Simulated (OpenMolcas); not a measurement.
# Ho²⁺ among point charges: CASSCF levels and susceptibility, part 2 of 2

How does a field of 4 point charges split the states of Ho²⁺, and what χT follows?

OpenMolcas 26.06; ANO-RCC-VDZP, DKH2, active space 11 electrons in 7 orbitals (4f), orbitals: highest spin of each parity. Surroundings: 4 point charges of -1.5 e arranged as a tetrahedron (Td), 2.66 Å from the ion. The steps go on from the part before.

## 5. RASSI: spin-orbit coupling between the states

File a.inp:

```
&RASSI
NrOfJobIphs=2 35 73
1 2 3 4 5 6 7 8 9 10 11 12 13 14 15 16 17 18 19 20 21 22 23 24 25 26 27
28 29 30 31 32 33 34 35
1 2 3 4 5 6 7 8 9 10 11 12 13 14 15 16 17 18 19 20 21 22 23 24 25 26 27
28 29 30 31 32 33 34 35 36 37 38 39 40 41 42 43 44 45 46 47 48 49 50 51
52 53 54 55 56 57 58 59 60 61 62 63 64 65 66 67 68 69 70 71 72 73
IphNames
JOB001
JOB002
EJob
SpinOrbit
DIPRint=1.0
SOCoupling=1000.0
Subsets=2
Property=9
'ANGMOM' 1 'ANGMOM' 2 'ANGMOM' 3 'MLTPL  1' 1 'MLTPL  1' 2 'MLTPL  1' 3
'AMFI' 1 'AMFI' 2 'AMFI' 3
SOProperty=3
'ANGMOM' 1 'ANGMOM' 2 'ANGMOM' 3
```

Standard output:

```text
SPIN-FREE ENERGIES:
  (Shifted by EMIN (a.u.) =     -12606.6437645774)

 SF State       Relative EMIN(au)   Rel lowest level(eV)    D:o, cm**(-1)      L_eff

     1             0.0000000000        0.0000000000              0.0000         6.0
     2             0.0000180202        0.0004903548              3.9550         6.0
     3             0.0000180202        0.0004903548              3.9550         6.0
     4             0.0000180202        0.0004903548              3.9550         6.0
     5             0.0000271188        0.0007379413              5.9519         6.0
     6             0.0000271188        0.0007379413              5.9519         6.0
     7             0.0002802540        0.0076260998             61.5086         6.0
     8             0.0002802540        0.0076260998             61.5086         6.0
     9             0.0002802540        0.0076260998             61.5086         6.0
    10             0.0003021310        0.0082214041             66.3101         6.0
    11             0.0003021310        0.0082214041             66.3101         6.0
    12             0.0003021310        0.0082214041             66.3101         6.0
    13             0.0003411529        0.0092832431             74.8744         6.0
    36             0.0751767948        2.0456648002          16499.3993         5.0
    37             0.0751767948        2.0456648002          16499.3993         5.0
    38             0.0751767948        2.0456648002          16499.3993         5.0
    39             0.0751858257        2.0459105426          16501.3814         5.0
    40             0.0751858257        2.0459105426          16501.3814         5.0
    41             0.0752172497        2.0467656331          16508.2781         5.0
    42             0.0752172497        2.0467656331          16508.2781         5.0
    43             0.0752172497        2.0467656331          16508.2781         5.0
    44             0.0752412999        2.0474200728          16513.5566         5.0
    45             0.0752412999        2.0474200728          16513.5566         5.0
    46             0.0752412999        2.0474200728          16513.5566         5.0
    14             0.0766550673        2.0858906449          16823.8426         3.0
    15             0.0766550673        2.0858906449          16823.8426         3.0
    16             0.0766550673        2.0858906449          16823.8426         3.0
    17             0.0768048646        2.0899668350          16856.7193         0.0
    18             0.0768703960        2.0917500357          16871.1018         3.0
    19             0.0768703960        2.0917500357          16871.1018         3.0
    20             0.0768703960        2.0917500357          16871.1018         3.0
    21             0.0770844921        2.0975758874          16918.0905         3.0
    47             0.1000974729        2.7237909981          21968.8560         4.0
    48             0.1000974729        2.7237909981          21968.8560         4.0
    49             0.1000974729        2.7237909981          21968.8560         4.0
    50             0.1002014828        2.7266212520          21991.6835         4.0
    51             0.1002014828        2.7266212520          21991.6835         4.0
    52             0.1002353600        2.7275430957          21999.1187         4.0
    53             0.1002353600        2.7275430957          21999.1187         4.0
    54             0.1002353600        2.7275430957          21999.1187         4.0
Eigenvalues of complex Hamiltonian:
   -----------------------------------
  (Shifted by EMIN (a.u.) =     -12606.6437645774)

 SO State       Relative EMIN(au)   Rel lowest level(eV)    D:o, cm**(-1)     J-value

     1            -0.0306701199        0.0000000000              0.0000         6.4
     2            -0.0306701199        0.0000000000              0.0000         5.4
     3            -0.0306701199        0.0000000000              0.0000         6.0
     4            -0.0306701199        0.0000000000              0.0000         6.3
     5            -0.0306630643        0.0001919915              1.5485         6.0
     6            -0.0306630643        0.0001919915              1.5485         6.0
     7            -0.0304534153        0.0058968333             47.5612         6.0
     8            -0.0304534153        0.0058968333             47.5612         6.0
     9            -0.0304443103        0.0061445906             49.5595         6.1
    10            -0.0304443103        0.0061445906             49.5595         6.0
    11            -0.0304443103        0.0061445906             49.5595         6.0
    12            -0.0304443103        0.0061445906             49.5595         6.1
    13            -0.0303809685        0.0078682099             63.4614         6.0
    14            -0.0303809685        0.0078682099             63.4614         6.0
    15            -0.0303809685        0.0078682099             63.4614         6.1
    16            -0.0303809685        0.0078682099             63.4614         6.0
    17            -0.0054852024        0.6853165182           5527.4505         5.4
    18            -0.0054852024        0.6853165182           5527.4505         5.4
    19            -0.0054852024        0.6853165182           5527.4505         5.0
    20            -0.0054852024        0.6853165182           5527.4505         5.0
    21            -0.0054775695        0.6855242176           5529.1257         5.2
    22            -0.0054775695        0.6855242176           5529.1257         5.2
    23            -0.0053379279        0.6893240597           5559.7735         5.2
    24            -0.0053379279        0.6893240597           5559.7735         5.2
    25            -0.0053112897        0.6900489236           5565.6199         5.0
    26            -0.0053112897        0.6900489236           5565.6199         5.0
    27            -0.0053112897        0.6900489236           5565.6199         5.4
    28            -0.0053112897        0.6900489235           5565.6199         5.4
    29            -0.0052753820        0.6910260207           5573.5007         5.2
    30            -0.0052753820        0.6910260207           5573.5007         5.2
    31             0.0107371298        1.1267486647           9087.8409         3.3
    32             0.0107371298        1.1267486647           9087.8409         3.4
    33             0.0107371298        1.1267486647           9087.8409         5.3
    34             0.0107371298        1.1267486647           9087.8409         5.3
    35             0.0107535649        1.1271958853           9091.4479         4.4
    36             0.0107535649        1.1271958853           9091.4479         4.4
    37             0.0108543890        1.1299394485           9113.5763         4.4
    38             0.0108543889        1.1299394484           9113.5763         4.4
    39             0.0108543890        1.1299394485           9113.5763         4.6
    40             0.0108543889        1.1299394484           9113.5763         4.2
    41             0.0108760748        1.1305295500           9118.3358         4.4
Weights of the five most important spin-orbit-free states for each spin-orbit state.

 SO State  Total energy (au)           Spin-free states, spin, and weights
 -------------------------------------------------------------------------------------------------------
    1        -0.030670       3 1.5  0.2497    1 1.5  0.2411    4 1.5  0.1235    5 1.5  0.1226    6 1.5  0.1226
    2        -0.030670       1 1.5  0.2411    2 1.5  0.2301    3 1.5  0.1796    5 1.5  0.1226    6 1.5  0.1226
    3        -0.030670       1 1.5  0.2411    4 1.5  0.2229    2 1.5  0.1751    5 1.5  0.1226    6 1.5  0.1226
    4        -0.030670       1 1.5  0.2411    4 1.5  0.2278    3 1.5  0.1330    2 1.5  0.1323    5 1.5  0.1226
    5        -0.030663       6 1.5  0.2488    5 1.5  0.2488    4 1.5  0.1605    3 1.5  0.1605    2 1.5  0.1605
    6        -0.030663       6 1.5  0.2488    5 1.5  0.2488    4 1.5  0.1605    3 1.5  0.1605    2 1.5  0.1605
    7        -0.030453       7 1.5  0.2189    9 1.5  0.2189    8 1.5  0.2189    5 1.5  0.0427    6 1.5  0.0427
    8        -0.030453       7 1.5  0.2189    9 1.5  0.2189    8 1.5  0.2189    5 1.5  0.0427    6 1.5  0.0427
    9        -0.030444      12 1.5  0.1544    7 1.5  0.1438    8 1.5  0.1414    9 1.5  0.1274   11 1.5  0.1230
   10        -0.030444      10 1.5  0.1529    8 1.5  0.1497    9 1.5  0.1461   11 1.5  0.1232    7 1.5  0.1169
   11        -0.030444      10 1.5  0.1545    9 1.5  0.1473    8 1.5  0.1333    7 1.5  0.1321   11 1.5  0.1247
   12        -0.030444       7 1.5  0.1574   12 1.5  0.1532    9 1.5  0.1294    8 1.5  0.1259   11 1.5  0.1245
```

These steps: 28 s of run time, 1 thread of Arm Neoverse V2, shared host.

Spin-free states, with their symmetry labels:

| state | degeneracy | E (cm-1) | free-ion L (%) |
| --- | --- | --- | --- |
| 4A1 | 1 | 0 | I (100) |
| 4T1 | 3 | 4 | I (100) |
| 4E | 2 | 6 | I (100) |
| 4T1 | 3 | 62 | I (100) |
| 4T2 | 3 | 66 | I (100) |
| 4A2 | 1 | 75 | I (100) |
| 2T2 | 3 | 16499 | H (100) |
| 2E | 2 | 16501 | H (100) |
| 2T1 | 3 | 16508 | H (100) |
| 2T2 | 3 | 16514 | H (100) |
| 4T2 | 3 | 16824 | F (100) |
| 4A2 | 1 | 16857 | S (100) |
| 4T1 | 3 | 16871 | F (100) |
| 4A1 | 1 | 16918 | F (100) |
| 2T1 | 3 | 21969 | G (100) |
| 2E | 2 | 21992 | G (100) |
| 2T2 | 3 | 21999 | G (100) |
| 2A2 | 1 | 22009 | G (100) |
| 2T2 | 3 | 24879 | K (100) |
| 2T1 | 3 | 24884 | K (100) |
| 2A1 | 1 | 24937 | K (100) |
| 2T1 | 3 | 24950 | K (100) |
| 2E | 2 | 24958 | K (100) |
| 2T2 | 3 | 24973 | K (100) |

With spin-orbit coupling:

```
E (cm-1)  Degeneracy  Label  2S+1     J  abs mJ (%)               g
     0.0           4     Γ8     4  7.50   15/2 (33)                
     1.5           2     Γ7     4  7.50    1/2 (52)  5.99 5.99 5.99
    47.6           2     Γ6     4  7.50   13/2 (40)  6.78 6.78 6.78
    49.6           4     Γ8     4  7.50    7/2 (32)                
    63.5           4     Γ8     4  7.50   11/2 (44)                
    5527           4     Γ8     4  6.50    1/2 (42)                
    5529           2     Γ6     4  6.50    3/2 (46)  4.16 4.16 4.16
    5560           2     Γ6     4  6.50   11/2 (44)  3.41 3.41 3.41
    5566           4     Γ8     4  6.50    7/2 (34)                
    5574           2     Γ7     4  6.50    9/2 (69)  5.53 5.53 5.53
    9088           4     Γ8     4  5.50    1/2 (44)                
    9091           2     Γ6     4  5.50    3/2 (46)  3.59 3.59 3.59
    9114           4     Γ8     4  5.50    9/2 (41)                
    9118           2     Γ7     4  5.50    7/2 (73)  3.57 3.57 3.57
   11582           2     Γ7     4  4.50    1/2 (58)  2.82 2.82 2.82
   11584           4     Γ8     4  4.50    3/2 (35)                
   11621           4     Γ8     4  4.50    7/2 (47)                
   17466           2     Γ7     4  4.50    1/2 (58)  4.51 4.51 4.51
   17475           4     Γ8     4  4.50    3/2 (38)                
   17496           4     Γ8     4  4.50    7/2 (45)                
   20541           2     Γ7     2  5.50    7/2 (73)  4.03 4.03 4.03
   20545           4     Γ8     2  5.50    9/2 (39)                
   20558           2     Γ6     2  5.50    3/2 (46)  4.03 4.03 4.03
   20565           4     Γ8     2  5.50    1/2 (43)
```

The table of states holds 24 of 46 computed; the rest, higher up, is left out. Principal g values are given for doublets only; a zero marks a field direction without first-order Zeeman splitting.

Powder χT (cm³ K/mol): 9.81 at 2 K, 10.21 at 5 K, 10.45 at 10 K, 10.81 at 20 K, 11.26 at 50 K, 11.39 at 100 K, 11.42 at 150 K, 11.43 at 200 K, 11.44 at 250 K, 11.44 at 300 K.

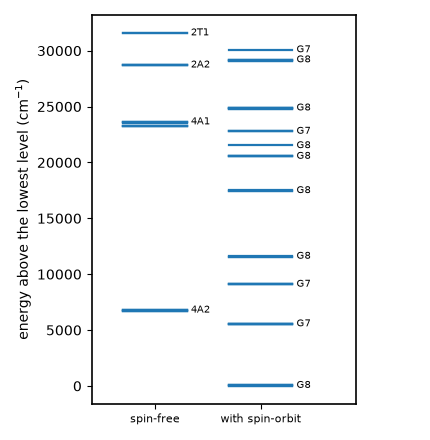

The states in the field without (left) and with (right) spin-orbit coupling.

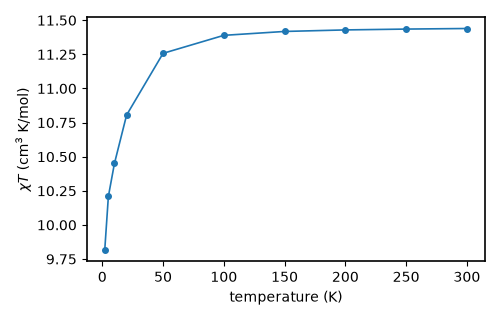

χT against temperature.

Stevens parameters of the J = 15/2 multiplet, 63 cm⁻¹ wide (cm⁻¹): B40 = -1.936e-03, B44 = -9.680e-03, B60 = -2.350e-06, B64 = 4.935e-05.

## 6. Results

The summary covers parts 1 to 2.

| quantity | value |
| --- | --- |
| method | CASSCF |
| spin-free ground state | 4A1, 1-fold in its orbital part |
| first state of the same spin within the active space | 4T1 at 3.95 cm⁻¹ |
| lowest level | 4-fold Γ8 |
| next level | 1.5 cm⁻¹ |
| χT at 300 K | 11.44 cm³ K/mol |
| effective moment at 300 K | 9.56 μB |

**Reading.** The spin-free ground state (4A1) comes to 100 % from free-ion I terms and keeps the highest spin of the shell. The doublets rest on orbitals optimised for another spin in at least one step, which raises them against the optimised states. Not all states of the active space went into the spin-orbit step. High states of lower spin are left out of the spin-orbit mixing, and CASSCF puts spin-flip levels too high. Point charges carry no covalency, so the field is a model and not that of real ligands.
